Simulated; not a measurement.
**Where Hf_Si puts its levels in the gap of SiC (F-43m)**

Charge states of Hf_Si in SiC (F-43m), set against the band edges. Model: a cell of 54 host atoms with 1 Si taken out and 1 Hf put in.

Method: place-levels on r2SCAN runs: charge-transition levels and formation energies with image-charge correction and potential alignment at the atomic sites; PAW set soft_1.

**What experiment says.**

For SiC, cubic 3C zincblende (literature value), “Insight into the structural, elastic and electronic properties of a new orthorhombic 6O-SiC polytype” (2020, pmc:7200658) quotes earlier work: band gap (indirect gap) 2.4 eV [literature value; measurement temperature and method not stated].

## (1) Starting point

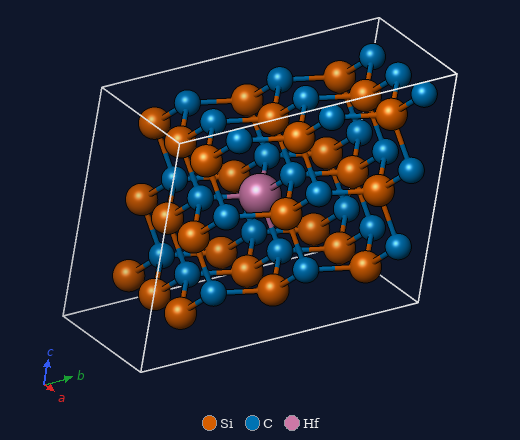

Start, viewed slightly off an axis; silicon orange, carbon blue, hafnium pink.

The cell holds 54 atoms: 26 Si, 27 C and 1 Hf. Its edges and angles: a = 9.242 Å, b = 9.242 Å, c = 9.242 Å, α = 60.0°, β = 60.0°, γ = 60.0°. It derives from SiC (space group F-43m). Nearest the centre at fractional (0.333, 0.667, 0.667): Hf35 at 0.00 Å, C30 at 1.89 Å, C34 at 1.89 Å, C36 at 1.89 Å, C18 at 1.89 Å, Si25 at 3.08 Å, Si23 at 3.08 Å, Si13 at 3.08 Å.

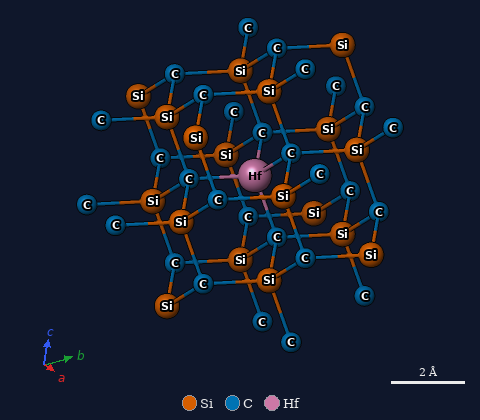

The atoms within 5 Å of the centre.

As a file:

```xyz
54
Lattice="0.0000 6.5349 6.5349 6.5349 0.0000 6.5349 6.5349 6.5349 0.0000" Properties=species:S:1:pos:R:3 pbc="T T T"
Si    0.0000    0.0000    0.0000
C     1.0891    1.0891    1.0891
Si    2.1783    2.1783    0.0000
C     3.2674    3.2674    1.0891
Si    4.3566    4.3566    0.0000
C     5.4457    5.4457    1.0891
Si    2.1783    0.0000    2.1783
C     3.2674    1.0891    3.2674
Si    4.3566    2.1783    2.1783
C     5.4457    3.2674    3.2674
Si    6.5349    4.3566    2.1783
C     7.6240    5.4457    3.2674
Si    4.3566    0.0000    4.3566
C     5.4457    1.0891    5.4457
Si    6.5349    2.1783    4.3566
C     7.6240    3.2674    5.4457
Si    8.7132    4.3566    4.3566
C     9.8023    5.4457    5.4457
Si    0.0000    2.1783    2.1783
C     1.0891    3.2674    3.2674
Si    2.1783    4.3566    2.1783
C     3.2674    5.4457    3.2674
Si    4.3566    6.5349    2.1783
C     5.4457    7.6240    3.2674
Si    2.1783    2.1783    4.3566
C     3.2674    3.2674    5.4457
Si    4.3566    4.3566    4.3566
C     5.4457    5.4457    5.4457
Si    6.5349    6.5349    4.3566
C     7.6240    7.6240    5.4457
Si    4.3566    2.1783    6.5349
C     5.4457    3.2674    7.6240
Si    6.5349    4.3566    6.5349
C     7.6240    5.4457    7.6240
Hf    8.7132    6.5349    6.5349
C     9.8023    7.6240    7.6240
Si    0.0000    4.3566    4.3566
C     1.0891    5.4457    5.4457
Si    2.1783    6.5349    4.3566
C     3.2674    7.6240    5.4457
Si    4.3566    8.7132    4.3566
C     5.4457    9.8023    5.4457
Si    2.1783    4.3566    6.5349
C     3.2674    5.4457    7.6240
Si    4.3566    6.5349    6.5349
C     5.4457    7.6240    7.6240
Si    6.5349    8.7132    6.5349
C     7.6240    9.8023    7.6240
Si    4.3566    4.3566    8.7132
C     5.4457    5.4457    9.8023
Si    6.5349    6.5349    8.7132
C     7.6240    7.6240    9.8023
Si    8.7132    8.7132    8.7132
C     9.8023    9.8023    9.8023
```

The host's dielectric constants go in as inputs: 7.06 for the electrons alone, 10.43 with the ions, computed on the host (DFPT, PBEsol, on the r2SCAN cell), and a cell off the functional's own equilibrium shifts the ionic part.

The cell's shortest repeat is 9.2 Å.

## (2) Charge states

A transition level is the Fermi level at which two charge states cost the same, so each charge needs its own total energy, at its own relaxed structure.

Random displacements of about 0.05 Å break the site symmetry at the start, so that the relaxation can reach a distorted minimum if there is one. Forces are taken on a 2×2×2 shifted mesh. The cell holds 1 electron more than the neutral one, with a uniform background that keeps it neutral on the whole. The electron count is odd, so at least one spin is unpaired; this run locks the moment at 1 μB.

The sampling was tested on the host first: at the k-points planned (1x1x1 shifted 0.25 0.25 0.25) its energy lies 0.119 eV an atom from the dense-mesh value, so the final energies take a denser sampling.

One of the inputs; charge, spin and start change from state to state.

File qm1_M1.relax/input.yaml:

```yaml
crystal:
  lattice:
    - [0.0, 2.17829624, 2.17829624]
    - [2.17829624, 0.0, 2.17829624]
    - [2.17829624, 2.17829624, 0.0]
  atoms:
    - { symbol: Si, position: [0.0, 0.0, 0.0] }
    - { symbol: C, position: [0.25, 0.25, 0.25] }
  supercell: [3, 3, 3]
  defects: [{ substitution: { at: 34, symbol: Hf } }]
total_charge: -1
basis:
  ecutwfc: 500
  xc_grid: 2
hamiltonian:
  xc: r2scan
  pseudopotentials: { kind: paw, paw: { folder: soft_1 } }
kpoints:
  mp_grid: { grid: [2, 2, 2], shift: [0.5, 0.5, 0.5] }
magnetization:
  spin_polarized: true
  initial_magnetization: 1
  spin_locking: { lock_magnetization: hard }
scf:
  occupations: { method: fixed }
  max_iter: 80
output:
  forces: true
  charged_corrections: { epsilon: 7.06, static_epsilon: 10.43 }
relax:
  f_tol: 0.02
  max_steps: 80
  random_displacement: { amplitude: 0.05, seed: 7260 }
checkpoint:
  write: "../qm1_M1.relax.run"
  compress: false
  write_wavefunctions: true
  write_every: 100000
```

Started as:

```
dft run input.yaml --threads 4 --pin off --max-ram 7536MiB --backend cpu --events-out ev --progress --plain --runs-dir out
```

The run of this state that the levels use, under r2SCAN:

File qm1_M1.point/input.yaml:

```yaml
crystal:
  checkpoint: "../qm1_M1.relax.run"
  host: checkpoint
total_charge: -1
basis:
  ecutwfc: 500
  xc_grid: 2
hamiltonian:
  xc: r2scan
  pseudopotentials: { kind: paw, paw: { folder: soft_1 } }
kpoints:
  mp_grid: { grid: [2, 2, 2], shift: [0.5, 0.5, 0.5] }
magnetization:
  spin_polarized: true
  initial_magnetization: 1
  spin_locking: { lock_magnetization: hard }
scf:
  occupations: { method: fixed }
  max_iter: 80
output:
  forces: true
  eigenvalues: true
  charged_corrections:
    epsilon: 7.06
    static_epsilon: 10.43
    defect_position: [0.333333, 0.666667, 0.666667]
  eigenstates: { localisation: true }
  populations: true
  efg: {}
  band_densities: [{ bands: [v1, v1] }, { bands: [c1, c1] }]
  write_density: true
  write_potential: true
  volumetric_format: npy
  elf: true
checkpoint:
  read: "../qm1_M1.relax.run"
  write: "../qm1_M1.point.run"
  compress: false
  write_wavefunctions: false
  write_every: 100000
```

Relaxations under r2SCAN at a 2×2×2 shifted mesh; times on 4 threads of Arm Neoverse V1, shared host:

```csv
charge,moment (μB),occupations,outcome,steps,largest displacement against the far atoms (Å),time
−1,1,fixed,converged,7,0.19,6.8 min
0,0,fixed,converged,5,0.18,2.5 min
+1,1,fixed,converged,6,0.22,7.7 min
```

Single points under r2SCAN at a 2×2×2 shifted mesh; times on 4 threads of Arm Neoverse V1, shared host:

```csv
charge,moment (μB),occupations,outcome,time
−1,1,fixed,converged,64 s
0,0,fixed,converged,29 s
+1,1,fixed,converged,64 s
```

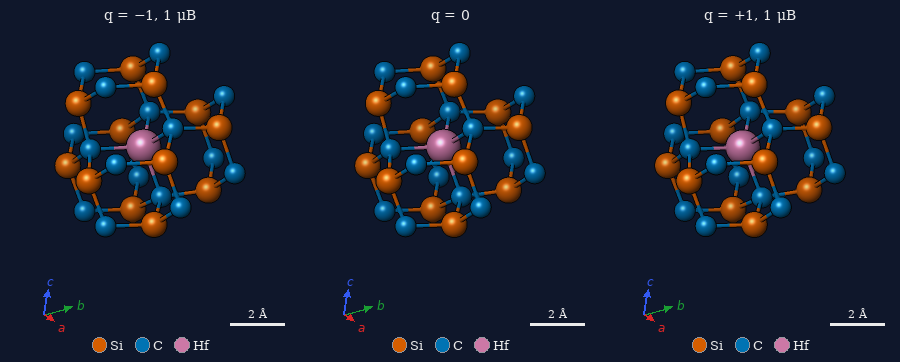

The structures near the centre after relaxation with r2SCAN, by charge.

Distances (Å) from Hf35 to the nearest atoms after relaxation with r2SCAN:

| charge | moment (μB) | 1. | 2. | 3. | 4. | 5. | 6. |
| --- | --- | --- | --- | --- | --- | --- | --- |
| −1 | 1 | C 2.07 | C 2.08 | C 2.08 | C 2.08 | Si 3.10 | Si 3.10 |
| 0 | 0 | C 2.07 | C 2.07 | C 2.07 | C 2.07 | Si 3.11 | Si 3.11 |
| +1 | 1 | C 2.08 | C 2.08 | C 2.08 | C 2.09 | Si 3.07 | Si 3.08 |

## (3) Placing the levels, r2SCAN

A charged cell interacts with its images and the background, and its potential has another zero than the host's. place-levels removes the first by a point-charge model, screened by the static dielectric constant since the ions have relaxed around the charge, and the second by comparing potentials at atoms far from the defect.

The host is a run of the defect-free crystal in the same cutoffs, grids and k-points, so that basis and sampling errors cancel in part in the differences. The host is run in a cell of 2 atoms on a matching mesh. Its band edges are searched through the zone by a band path, so the gap is smaller than, or equal to, that on the mesh. Chemical potentials are energies per atom of Si (diamond) and Hf (hcp), run with the same functional and cutoff.

File levels.point.yaml:

```yaml
host:
  run: host.point.run
states: [qm1_M1.point.run, q0.point.run, qp1_M1.point.run]
geometry_from:
  qm1_M1.point.run: qm1_M1.relax.run
  q0.point.run: q0.relax.run
  qp1_M1.point.run: qp1_M1.relax.run
  host.point.run: host.relax.run
chemical_potentials:
  Si:
    energy: -639.06578
    dataset: <sha256 of the dataset>
  Hf:
    energy: -15733.791958
    dataset: "<sha256 of the dataset>"
epsilon: 7.06
static_epsilon: 10.43
vertical:
  - { from: qm1_M1.point.run, to: qm1_M1.point_neutral.run }
  - { from: qp1_M1.point.run, to: qp1_M1.point_neutral.run }
```

Started as:

```
dft place-levels levels.point.yaml -- --threads 4 --pin off --max-ram 7536MiB
```

Numbers of over 12 decimals in the logs are rounded to 6 here.

The program printed:

```text
[... repeated set-up lines and file paths are left out, and long positions are rounded to six places ...]
(+1/0) 0.046 eV beneath the valence edge (-0.277 eV without the band-filling correction), in the valence band
(0/-1) 1.766 eV above the valence edge (+2.389 eV without the band-filling correction), in the conduction band
formation energy of charge +1: +2.009 eV with the Fermi level at the valence edge
formation energy of charge 0: +1.963 eV with the Fermi level at the valence edge
formation energy of charge -1: +3.729 eV with the Fermi level at the valence edge
vertical -1 to 0: no energy, since no alignment is typed
  the change from vertical[0].from (qm1_M1.point.run) to vertical[0].to (qm1_M1.point_neutral.run): by its potential at epsilon 7.06 it stands at 0.308 0.642 0.642, with an rms radius of about 4.5 Å (2.6 2.6 2.6 Å across the planes of the cell's vectors); [...]
vertical +1 to 0: no energy, since no alignment is typed
  the change from vertical[1].from (qp1_M1.point.run) to vertical[1].to (qp1_M1.point_neutral.run): by its potential at epsilon 7.06 it stands at 0.428 0.754 0.743, with an rms radius of about 3.5 Å (1.9 2.0 2.1 Å across the planes of the cell's vectors); [...]
  edges by r2scan, gap 1.710 eV; the host is sampled to repeats of 18.48 Å
  the defect's cells are sampled to repeats of 18.48 Å, like sampling
  charge +1: -39167.7817 eV with its correction of +0.637 eV, at epsilon 10.43, aligned at sites: +0.3950 eV, mean over 19 atomic sites at or beyond 4.62 Å from the defect at [0.3333, 0.6667, 0.6667], with -0.000000 for the charge's moments and without [...]
  charge 0: +0.000 eV for its dipole among its images, +0.000 omitted
  charge -1: -39146.9141 eV with its correction of -0.322 eV, at epsilon 10.43, aligned at sites: +0.5642 eV, mean over 19 atomic sites at or beyond 4.62 Å from the defect at [0.3333, 0.6667, 0.6667], with +0.000000 for the charge's moments and without [...]
  of states[2] (qp1_M1.point.run): it parts from the run at its places by a charge that spreads by about 2.1 Å along one vector (1.3 Å or more is wide), by its potential at epsilon 7.06, taken for that of held ions (one typed too small widens it), where the [...]
  of states[1] (q0.point.run): its alignment with the host at atomic sites is doubtful: the mean over the far sites moves by +0.1317 eV from their farther parts to their nearer, more than 0.05 eV. [...]
  of states[0] (qm1_M1.point.run): it parts from the run at its places by a charge that spreads by about 2.6 Å along one vector (1.3 Å or more is wide), by its potential at epsilon 7.06, taken for that of held ions (one typed too small widens it), where the [...]
  of vertical[0].from (qm1_M1.point.run): stability_check_not_made; [...]
  of vertical[1].from (qp1_M1.point.run): stability_check_not_made; [...]
```

Run time: 0.32 s. Hardware: 4 threads of Arm Neoverse V1, shared host.

Levels between the charges placed, in eV above the valence top:

|  | gap (eV) | (+1/0) | (0/−1) |
| --- | --- | --- | --- |
| r2SCAN | 1.71 | -0.05 | 1.77 |

Corrections by state:

| charge | moment (μB) | image terms and alignment (eV) | band filling (eV) | ε used | over the lowest of its charge, as the program ranks them, band filling apart (eV) |
| --- | --- | --- | --- | --- | --- |
| +1 | 1.0 | 0.637 | -0.231 | 10.43 | 0.000 |
| 0 | 0.0 | 0.000 | - | - | 0.000 |
| −1 | 1.0 | -0.322 | -0.623 | 10.43 | 0.000 |

The charged structures listed were also run neutral, and place-levels reads from each pair, by the potential or the spins, how wide the charge is by which they differ; that can be the carrier of either run.

```csv
charge,rms radius (Å),spread where it is widest against the cell (Å),wide from (Å),reading
+1,3.5,2.07,1.31,wide
−1,4.5,2.60,1.31,wide
```

The neutral runs of these pairs need not share the spin of the lowest neutral state, and very wide values only mean spread over the cell.

From the program's caveats on the states, each cut to its opening words:

- charge +1 (1 μB): it parts from the run at its places by a charge that spreads by about 2.1 Å along one vector (1.3 Å or more is wide), by its potential at epsilon 7.06, taken [...]
- charge +1 (1 μB): a band-filling correction moves a carrier to the host's band edge, which changes its energy by -0.231 eV
- charge +1 (1 μB), −1 (1 μB): flagged: stability check not made
- charge 0: its alignment with the host at atomic sites is doubtful: the mean over the far sites moves by +0.1317 eV from their farther parts to their nearer, more than [...]
- charge −1 (1 μB): it parts from the run at its places by a charge that spreads by about 2.6 Å along one vector (1.3 Å or more is wide), by its potential at epsilon 7.06, taken [...]
- charge −1 (1 μB): a band-filling correction moves a carrier to the host's band edge, which changes its energy by -0.623 eV
- charge −1 (1 μB): its alignment with the host at atomic sites is doubtful: the mean over the far sites moves by +0.1231 eV from their farther parts to their nearer, more than [...]

The host's formation energy from the elements is -0.356 eV per atom; it sets how far the chemical potentials can move.

Formation energies (eV), C-rich (Δμ(C) = 0.00 eV, Δμ(Si) = -0.71 eV, Δμ(Hf) = 0.00 eV):

| charge | Fermi level at the valence top | at the conduction bottom |
| --- | --- | --- |
| +1 | 1.30 | 3.01 |
| 0 | 1.25 | 1.25 |
| −1 | 3.02 | 1.31 |

Formation energies (eV), Si-rich (Δμ(Si) = 0.00 eV, Δμ(C) = -0.71 eV, Δμ(Hf) = 0.00 eV):

```
charge  Fermi level at the valence top  at the conduction bottom
    +1                            2.01                      3.72
     0                            1.96                      1.96
    −1                            3.73                      2.02
```

## (4) Results

```yaml
gap_of_the_host: 1.71 eV (r2SCAN)
level_plus_1_over_0: 0.05 eV below the valence top (-0.28 eV above the valence top without the band-filling term)
level_0_minus_1: 1.77 eV above the valence top, past the conduction bottom (2.39 eV above the valence top without the band-filling term)
lowest_of_the_charges_placed_just_above_the_valence_top_0p02_ev: 0
lowest_of_the_charges_placed_just_below_the_conduction_bottom_0p02_ev: 0
lowest_formation_energy_at_mid_gap_of_the_charges_run_c_rich: 1.25 eV
lowest_formation_energy_at_mid_gap_of_the_charges_run_si_rich: 1.96 eV
```

What this shows: Of the charges placed (−1, 0 and +1), 0 is the lowest from 0.02 eV above the valence top to 0.02 eV below the conduction bottom, a gap of 1.71 eV. States placed: +1 at 1 μB; 0 at 0 μB; −1 at 1 μB. Other spin states or structures, where not listed, weren't placed. The program finds carriers beyond a band edge of the host and adds a band-filling term at charge −1 (-0.62 eV) and +1 (-0.23 eV); steps to such a charge show no bound level, and a defect level inside a band would be read the same way. Hf is taken at its element; compounds, which aren't counted here, bound the chemical potentials and would shift these formation energies. The program doubts the alignment of potentials for at least one state, a sign that the cell is small. Keep in mind: r2SCAN makes the gap too small and tends to spread out bound carriers; spin–orbit coupling, which can matter with heavy atoms, is left out.

Calculation against experiment:

| quantity | measured | r2SCAN |
| --- | --- | --- |
| band gap (least gap of the host) (eV) | 2.4 | 1.71 (-0.69 eV) |

Measured values from pmc:7200658 (2020).

Verdict: The band gap is off by -0.69 eV: a clear miss. Local and semilocal functionals usually give gaps below the measured ones. Zero-point and thermal motion shift the measured gap.

[Logs are printed without paths, hosts, clocks, repeated set-up lines and the standing remarks that a program may print on its own settings, such as how far it seeks lower states.]

[Hosts, paths, dates, database ids (printed as entryN), source tags and the programs' standing remarks are cut or masked in the printed files.]

[Where a table of states has a column of steps, it counts the stored structures, which are thinned; the runs took as many ionic steps or more.]

[A defect's name tells the site on which it was built; relaxed atoms can leave that site.]

[For some hosts the program warned that the k-mesh of the response run may be too coarse for force constants and the static dielectric constant; such warnings are not shown here.]
